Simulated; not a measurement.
# How LiH expands on heating

LiH in the cubic space group Fm3̄m, a = 3.909 Å. Computed with LDA phonons in the quasi-harmonic approximation.

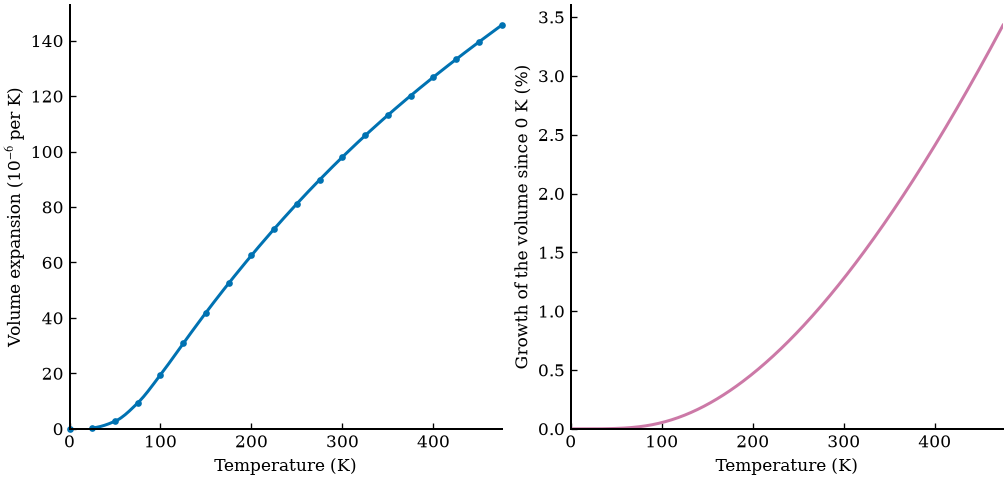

At 300 K the volume grows by 98.1 × 10⁻⁶ per kelvin, which is 32.7 × 10⁻⁶ for a length. From 0 to 475 K the volume grows by 3.43 % in all. These are quasi-harmonic values: phonons at several volumes, no other anharmonic effects.

Wall times in the study that this comes from, which may hold more runs than are used here (unnamed code, LDA, LiH, 2 atoms), all on 4 threads of Intel Xeon 6975P-C (Granite Rapids), shared host:

| run | k-mesh | cutoff | q-mesh | runs | wall time |
| --- | --- | --- | --- | --- | --- |
| SCF | 8×8×8 | 420 eV | – | 1 | 1 s |
| cell relaxation | 10×10×10 | 420 eV | – | 2 | 0.26 to 1.5 s each |
| cell relaxation | 12×12×12 | 420 eV | – | 1 | 0.49 s |
| DFPT phonons and thermal expansion | 12×12×12 | 487.2 eV | 2×2×2 | 1 | 24 s |
